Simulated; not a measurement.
# Direct or indirect: HgBr2 sheet (P-3m1)

```
Hg Br
1.0
     4.13291    0.00000    0.00000
     2.06645    3.57920    0.00000
     0.00000    0.00000   18.17000
Hg Br
1 2
Direct
  0.66667 0.66667 0.50000
  0.00000 0.00000 0.58727
  0.33333 0.33333 0.41273
```

Method: PBE, independent particles, without spin-orbit coupling, line width 0.1 eV (Gaussian). The band structure gives a fundamental gap of 2.04 eV. The spectrum of vertical transitions near the edge:

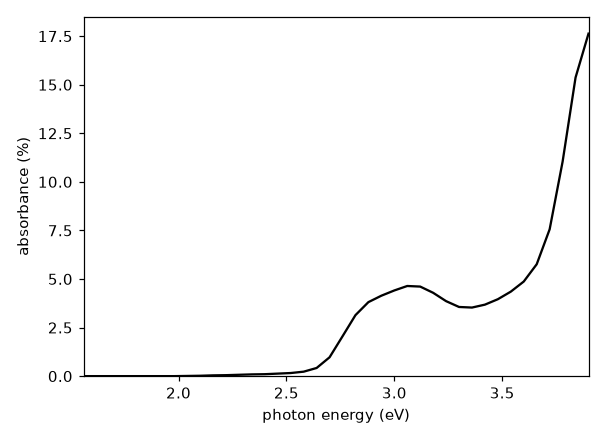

Problem. Is the gap direct or indirect, and about where do vertical transitions set in?

Solution. Direct: the band path has its least direct gap at the fundamental one, 2.04 eV, and the curves rise from there. Lines are broadened by 0.1 eV, which spreads the edge. Along the first axis the transitions at the gap are weak, so the curve there climbs slowly.

Note: cells built here by substitution need not match a known phase.

What the underlying runs cost (PBE, HgBr2, 3 atoms, k-mesh 8×8×1, cutoff 420 eV), all on 4 threads of Intel Xeon Platinum 8259CL at 2.50GHz (Skylake/Cascade Lake), shared host:

| run | dense mesh | wall time |
| --- | --- | --- |
| cell relaxation | – | 8.5 s |
| SCF and bands | – | 3.1 s |
| SCF and optical response | 15×15×1 | 20 s |

[Logs are printed without paths, hosts, clocks, repeated set-up lines and the standing remarks that a program may print on its own settings, such as how far it seeks lower states.]
